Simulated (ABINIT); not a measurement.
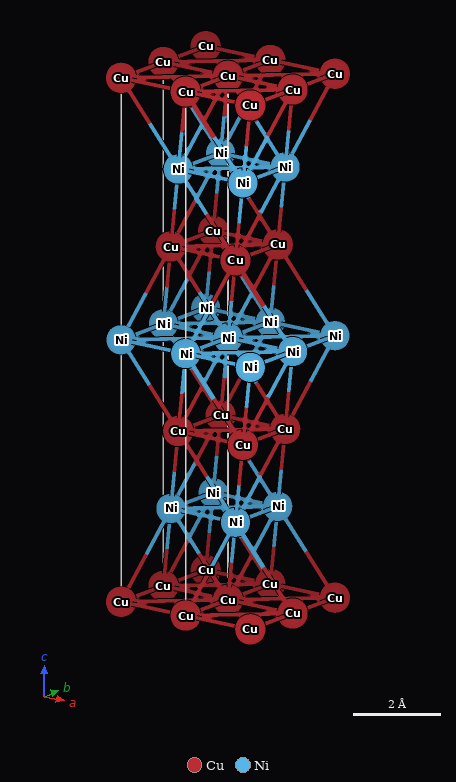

*The input geometry (ball-and-stick view of the cell 3 times as large as that of the calculation, set on its symmetry axes, repeated 2 × 2 × 1, seen slightly off an axis). An atom can appear more than once, as a periodic image.*

Near neighbours in the periodic cell (some may lie outside the picture): Cu has 6 Cu at 2.48 Å and 6 Ni at 2.49 Å; Ni has 6 Cu at 2.49 Å and 6 Ni at 2.48 Å.

## Run report: CuNi, single-point calculation (part 1 of 2)

System: CuNi (R-3m, 2 atoms in the cell).
Method: Kohn-Sham DFT of a periodic cell, PBE, JTH PAW PBE v2.0, spin-polarised (ABINIT 10.8.3).

The structure derives from a Materials Project entry.

## Input file
```
# Pseudopotentials
pp_dirpath "./"
pseudos "Cu.GGA_PBE-JTH.xml, Ni.GGA_PBE-JTH.xml"

# Structure
acell 3*1.0 Angstrom
rprim
     1.2389857026     0.7153287289     4.0715166638
    -1.2389857026     0.7153287289     4.0715166638
     0.0000000000    -1.4306574578     4.0715166638
ntypat 2
znucl 29 28
natom 2
typat 1 2
xred
     0.0000000000     0.0000000000     0.0000000000
     0.5000000000     0.5000000000     0.5000000000

# Plane-wave basis
ecut 41.0
pawecutdg 63.0
pawxcdev 0

# k points
kptopt 1
ngkpt 12 12 12
nshiftk 1
shiftk 0.0 0.0 0.0

# Exchange and correlation
ixc 11

# Bands and occupations
nband 23
occopt 3
tsmear 0.05 eV

# Spin
nsppol 2
spinat
     0.0000000000     0.0000000000     1.5000000000
     0.0000000000     0.0000000000     2.5000000000

# SCF cycle
nstep 100
tolvrs 1.0e-9

# Output
iomode 3
prtwf 0
prtden 0
prteig 0
prtebands 0
enunit 1
```

Hardware: 1 thread of Arm Neoverse V1, 24 GiB of memory available, shared host.

Command:
```bash
abinit run.abi > log 2>&1
```

## What the program printed
```
.Version 10.8.3 of ABINIT
 Symmetries : space group R-3 m (#166); Bravais hR (rhombohedral)
================================================================================
 Values of the parameters that define the memory need of the present run
     intxc =       0    ionmov =       0      iscf =      17    lmnmax =      18
     lnmax =       6     mgfft =      48  mpssoang =       3    mqgrid =    3001
     natom =       2  nloc_mem =       2    nspden =       2   nspinor =       1
    nsppol =       2      nsym =      12    n1xccc =       1    ntypat =       2
    occopt =       3   xclevel =       2
       mpw =        1848          nfft =      110592          nkpt =         189
 PAW method is used; the additional fine FFT grid is defined by:
   mgfftf=        60    nfftf =    216000
================================================================================
================================================================================

--------------------------------------------------------------------------------
------------- Echo of variables that govern the present computation ------------
--------------------------------------------------------------------------------
 -outvars: echo values of preprocessed input variables --------
            acell      1.8897261259E+00  1.8897261259E+00  1.8897261259E+00 Bohr
              amu      6.35460000E+01  5.86900000E+01
             ecut      4.10000000E+01 Hartree
           enunit           1
                       outvar_i_n : Printing only first  50 k-points.
              ixc          11
                       outvar_i_n : Printing only first  50 k-points.
         kptrlatt       12    0    0      0   12    0      0    0   12
          kptrlen      5.61922476E+01
            natom           2
            nband          23
            ngfft          48      48      48
          ngfftdg          60      60      60
             nkpt         189
           nspden           2
           nsppol           2
            nstep         100
             nsym          12
           ntypat           2
                       prtocc : prtvol=0, do not print more k-points.
                       1.000000  1.000000  1.000000  1.000000  1.000000  1.000000
                       1.000000  1.000000  1.000000  1.000000  1.000000  1.000000
                       1.000000  1.000000  1.000000  1.000000  1.000000  1.000000
                       1.000000  0.000000  0.000000  0.000000  0.000000
                       1.000000  1.000000  1.000000  1.000000  1.000000  1.000000
                       1.000000  1.000000  1.000000  1.000000  1.000000  1.000000
                       1.000000  1.000000  1.000000  1.000000  1.000000  1.000000
                       1.000000  0.000000  0.000000  0.000000  0.000000
                       1.000000  1.000000  1.000000  1.000000  1.000000  1.000000
                       1.000000  1.000000  1.000000  1.000000  1.000000  1.000000
                       1.000000  1.000000  1.000000  1.000000  1.000000  1.000000
                       1.000000  0.000000  0.000000  0.000000  0.000000
                       1.000000  1.000000  1.000000  1.000000  1.000000  1.000000
                       1.000000  1.000000  1.000000  1.000000  1.000000  1.000000
                       1.000000  1.000000  1.000000  1.000000  1.000000  1.000000
                       1.000000  0.000000  0.000000  0.000000  0.000000
                       1.000000  1.000000  1.000000  1.000000  1.000000  1.000000
                       1.000000  1.000000  1.000000  1.000000  1.000000  1.000000
                       1.000000  1.000000  1.000000  1.000000  1.000000  1.000000
                       1.000000  0.000000  0.000000  0.000000  0.000000
                       1.000000  1.000000  1.000000  1.000000  1.000000  1.000000
                       1.000000  1.000000  1.000000  1.000000  1.000000  1.000000
                       1.000000  1.000000  1.000000  1.000000  1.000000  1.000000
                       1.000000  0.000000  0.000000  0.000000  0.000000
                       1.000000  1.000000  1.000000  1.000000  1.000000  1.000000
                       1.000000  1.000000  1.000000  1.000000  1.000000  1.000000
                       1.000000  1.000000  1.000000  1.000000  1.000000  1.000000
                       1.000000  0.000000  0.000000  0.000000  0.000000
                       1.000000  1.000000  1.000000  1.000000  1.000000  1.000000
                       1.000000  1.000000  1.000000  1.000000  1.000000  1.000000
                       1.000000  1.000000  1.000000  1.000000  1.000000  1.000000
                       1.000000  0.000000  0.000000  0.000000  0.000000
                       1.000000  1.000000  1.000000  1.000000  1.000000  1.000000
                       1.000000  1.000000  1.000000  1.000000  1.000000  1.000000
                       1.000000  1.000000  1.000000  1.000000  1.000000  1.000000
                       1.000000  0.000000  0.000000  0.000000  0.000000
                       1.000000  1.000000  1.000000  1.000000  1.000000  1.000000
                       1.000000  1.000000  1.000000  1.000000  1.000000  1.000000
                       1.000000  1.000000  1.000000  1.000000  1.000000  1.000000
                       1.000000  0.000000  0.000000  0.000000  0.000000
                       1.000000  1.000000  1.000000  1.000000  1.000000  1.000000
                       1.000000  1.000000  1.000000  1.000000  1.000000  1.000000
                       1.000000  1.000000  1.000000  1.000000  1.000000  1.000000
                       1.000000  0.000000  0.000000  0.000000  0.000000
                       1.000000  1.000000  1.000000  1.000000  1.000000  1.000000
                       1.000000  1.000000  1.000000  1.000000  1.000000  1.000000
                       1.000000  1.000000  1.000000  1.000000  1.000000  1.000000
                       1.000000  0.000000  0.000000  0.000000  0.000000
                       1.000000  1.000000  1.000000  1.000000  1.000000  1.000000
                       1.000000  1.000000  1.000000  1.000000  1.000000  1.000000
                       1.000000  1.000000  1.000000  1.000000  1.000000  1.000000
                       1.000000  0.000000  0.000000  0.000000  0.000000
                       1.000000  1.000000  1.000000  1.000000  1.000000  1.000000
                       1.000000  1.000000  1.000000  1.000000  1.000000  1.000000
                       1.000000  1.000000  1.000000  1.000000  1.000000  1.000000
                       1.000000  0.000000  0.000000  0.000000  0.000000
                       1.000000  1.000000  1.000000  1.000000  1.000000  1.000000
                       1.000000  1.000000  1.000000  1.000000  1.000000  1.000000
                       1.000000  1.000000  1.000000  1.000000  1.000000  1.000000
                       1.000000  0.000000  0.000000  0.000000  0.000000
                       1.000000  1.000000  1.000000  1.000000  1.000000  1.000000
                       1.000000  1.000000  1.000000  1.000000  1.000000  1.000000
                       1.000000  1.000000  1.000000  1.000000  1.000000  1.000000
                       1.000000  0.000000  0.000000  0.000000  0.000000
                       1.000000  1.000000  1.000000  1.000000  1.000000  1.000000
                       1.000000  1.000000  1.000000  1.000000  1.000000  1.000000
                       1.000000  1.000000  1.000000  1.000000  1.000000  1.000000
                       1.000000  0.000000  0.000000  0.000000  0.000000
                       1.000000  1.000000  1.000000  1.000000  1.000000  1.000000
                       1.000000  1.000000  1.000000  1.000000  1.000000  1.000000
                       1.000000  1.000000  1.000000  1.000000  1.000000  1.000000
                       1.000000  0.000000  0.000000  0.000000  0.000000
                       1.000000  1.000000  1.000000  1.000000  1.000000  1.000000
                       1.000000  1.000000  1.000000  1.000000  1.000000  1.000000
                       1.000000  1.000000  1.000000  1.000000  1.000000  1.000000
                       1.000000  0.000000  0.000000  0.000000  0.000000
                       1.000000  1.000000  1.000000  1.000000  1.000000  1.000000
                       1.000000  1.000000  1.000000  1.000000  1.000000  1.000000
                       1.000000  1.000000  1.000000  1.000000  1.000000  1.000000
                       1.000000  0.000000  0.000000  0.000000  0.000000
                       1.000000  1.000000  1.000000  1.000000  1.000000  1.000000
                       1.000000  1.000000  1.000000  1.000000  1.000000  1.000000
                       1.000000  1.000000  1.000000  1.000000  1.000000  1.000000
                       1.000000  0.000000  0.000000  0.000000  0.000000
                       1.000000  1.000000  1.000000  1.000000  1.000000  1.000000
                       1.000000  1.000000  1.000000  1.000000  1.000000  1.000000
                       1.000000  1.000000  1.000000  1.000000  1.000000  1.000000
                       1.000000  0.000000  0.000000  0.000000  0.000000
                       1.000000  1.000000  1.000000  1.000000  1.000000  1.000000
                       1.000000  1.000000  1.000000  1.000000  1.000000  1.000000
                       1.000000  1.000000  1.000000  1.000000  1.000000  1.000000
                       1.000000  0.000000  0.000000  0.000000  0.000000
                       1.000000  1.000000  1.000000  1.000000  1.000000  1.000000
                       1.000000  1.000000  1.000000  1.000000  1.000000  1.000000
                       1.000000  1.000000  1.000000  1.000000  1.000000  1.000000
                       1.000000  0.000000  0.000000  0.000000  0.000000
                       1.000000  1.000000  1.000000  1.000000  1.000000  1.000000
                       1.000000  1.000000  1.000000  1.000000  1.000000  1.000000
                       1.000000  1.000000  1.000000  1.000000  1.000000  1.000000
                       1.000000  0.000000  0.000000  0.000000  0.000000
                       1.000000  1.000000  1.000000  1.000000  1.000000  1.000000
                       1.000000  1.000000  1.000000  1.000000  1.000000  1.000000
                       1.000000  1.000000  1.000000  1.000000  1.000000  1.000000
                       1.000000  0.000000  0.000000  0.000000  0.000000
                       1.000000  1.000000  1.000000  1.000000  1.000000  1.000000
                       1.000000  1.000000  1.000000  1.000000  1.000000  1.000000
                       1.000000  1.000000  1.000000  1.000000  1.000000  1.000000
                       1.000000  0.000000  0.000000  0.000000  0.000000
                       1.000000  1.000000  1.000000  1.000000  1.000000  1.000000
                       1.000000  1.000000  1.000000  1.000000  1.000000  1.000000
                       1.000000  1.000000  1.000000  1.000000  1.000000  1.000000
                       1.000000  0.000000  0.000000  0.000000  0.000000
                       1.000000  1.000000  1.000000  1.000000  1.000000  1.000000
                       1.000000  1.000000  1.000000  1.000000  1.000000  1.000000
                       1.000000  1.000000  1.000000  1.000000  1.000000  1.000000
                       1.000000  0.000000  0.000000  0.000000  0.000000
                       1.000000  1.000000  1.000000  1.000000  1.000000  1.000000
                       1.000000  1.000000  1.000000  1.000000  1.000000  1.000000
                       1.000000  1.000000  1.000000  1.000000  1.000000  1.000000
                       1.000000  0.000000  0.000000  0.000000  0.000000
                       1.000000  1.000000  1.000000  1.000000  1.000000  1.000000
                       1.000000  1.000000  1.000000  1.000000  1.000000  1.000000
                       1.000000  1.000000  1.000000  1.000000  1.000000  1.000000
                       1.000000  0.000000  0.000000  0.000000  0.000000
                       1.000000  1.000000  1.000000  1.000000  1.000000  1.000000
                       1.000000  1.000000  1.000000  1.000000  1.000000  1.000000
                       1.000000  1.000000  1.000000  1.000000  1.000000  1.000000
                       1.000000  0.000000  0.000000  0.000000  0.000000
                       1.000000  1.000000  1.000000  1.000000  1.000000  1.000000
                       1.000000  1.000000  1.000000  1.000000  1.000000  1.000000
                       1.000000  1.000000  1.000000  1.000000  1.000000  1.000000
                       1.000000  0.000000  0.000000  0.000000  0.000000
                       1.000000  1.000000  1.000000  1.000000  1.000000  1.000000
                       1.000000  1.000000  1.000000  1.000000  1.000000  1.000000
                       1.000000  1.000000  1.000000  1.000000  1.000000  1.000000
                       1.000000  0.000000  0.000000  0.000000  0.000000
                       1.000000  1.000000  1.000000  1.000000  1.000000  1.000000
                       1.000000  1.000000  1.000000  1.000000  1.000000  1.000000
                       1.000000  1.000000  1.000000  1.000000  1.000000  1.000000
                       1.000000  0.000000  0.000000  0.000000  0.000000
                       1.000000  1.000000  1.000000  1.000000  1.000000  1.000000
                       1.000000  1.000000  1.000000  1.000000  1.000000  1.000000
                       1.000000  1.000000  1.000000  1.000000  1.000000  1.000000
                       1.000000  0.000000  0.000000  0.000000  0.000000
                       1.000000  1.000000  1.000000  1.000000  1.000000  1.000000
                       1.000000  1.000000  1.000000  1.000000  1.000000  1.000000
                       1.000000  1.000000  1.000000  1.000000  1.000000  1.000000
                       1.000000  0.000000  0.000000  0.000000  0.000000
                       1.000000  1.000000  1.000000  1.000000  1.000000  1.000000
                       1.000000  1.000000  1.000000  1.000000  1.000000  1.000000
                       1.000000  1.000000  1.000000  1.000000  1.000000  1.000000
                       1.000000  0.000000  0.000000  0.000000  0.000000
                       1.000000  1.000000  1.000000  1.000000  1.000000  1.000000
                       1.000000  1.000000  1.000000  1.000000  1.000000  1.000000
                       1.000000  1.000000  1.000000  1.000000  1.000000  1.000000
                       1.000000  0.000000  0.000000  0.000000  0.000000
                       1.000000  1.000000  1.000000  1.000000  1.000000  1.000000
                       1.000000  1.000000  1.000000  1.000000  1.000000  1.000000
                       1.000000  1.000000  1.000000  1.000000  1.000000  1.000000
                       1.000000  0.000000  0.000000  0.000000  0.000000
                       1.000000  1.000000  1.000000  1.000000  1.000000  1.000000
                       1.000000  1.000000  1.000000  1.000000  1.000000  1.000000
                       1.000000  1.000000  1.000000  1.000000  1.000000  1.000000
                       1.000000  0.000000  0.000000  0.000000  0.000000
                       1.000000  1.000000  1.000000  1.000000  1.000000  1.000000
                       1.000000  1.000000  1.000000  1.000000  1.000000  1.000000
                       1.000000  1.000000  1.000000  1.000000  1.000000  1.000000
                       1.000000  0.000000  0.000000  0.000000  0.000000
                       1.000000  1.000000  1.000000  1.000000  1.000000  1.000000
                       1.000000  1.000000  1.000000  1.000000  1.000000  1.000000
                       1.000000  1.000000  1.000000  1.000000  1.000000  1.000000
                       1.000000  0.000000  0.000000  0.000000  0.000000
                       1.000000  1.000000  1.000000  1.000000  1.000000  1.000000
                       1.000000  1.000000  1.000000  1.000000  1.000000  1.000000
                       1.000000  1.000000  1.000000  1.000000  1.000000  1.000000
                       1.000000  0.000000  0.000000  0.000000  0.000000
                       1.000000  1.000000  1.000000  1.000000  1.000000  1.000000
                       1.000000  1.000000  1.000000  1.000000  1.000000  1.000000
```

The PBE single point behind this (2 atoms in its input) took 35 min of wall time on one thread of Arm Neoverse V1. The machine was shared with other jobs.
